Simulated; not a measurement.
# How the lattice of LiH takes up heat

LiH (space group Fm3̄m, No. 225), a = 3.908 Å. The phonons behind the curve were computed with LDA from displaced atoms in supercells that cover an 8 × 8 × 8 mesh of wavevectors (a plane-wave cutoff of 420 eV and 8 × 8 × 8 k-points for the unit cell), at the computed lattice constants.

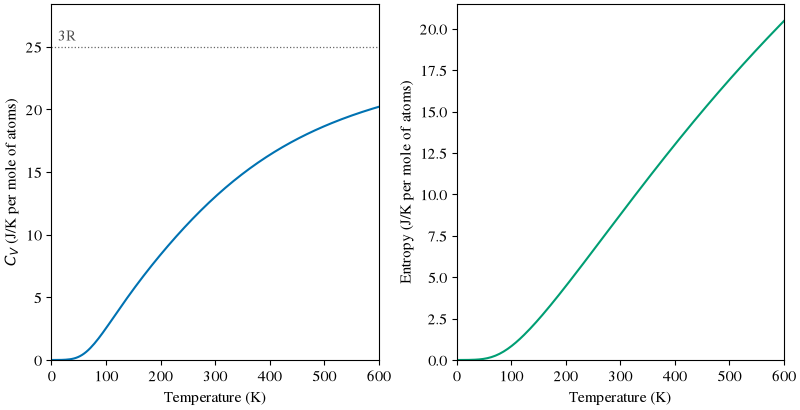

At 300 K the heat capacity is 13.0 J/K per mole of atoms, 52 % of the classical 3R = 24.9. It passes half of the classical value at 287 K. The highest phonon frequency is 1106 cm⁻¹, which corresponds to 1592 K: far below that temperature the stiffest modes are hardly excited. The vibrational entropy at 300 K is 8.7 J/K per mole of atoms. The calculation is harmonic and at constant volume, so a measured heat capacity at constant pressure lies somewhat higher at high temperature.

Measured cost: 9 min on 8 threads of Arm Neoverse V2, shared host (finite-displacement phonons and thermal conductivity, LDA, LiH, 2 atoms in the unit cell, k-mesh 8×8×8, cutoff 420 eV, q-mesh 8×8×8, third-order supercell 4×4×4, dense mesh 27×27×27).
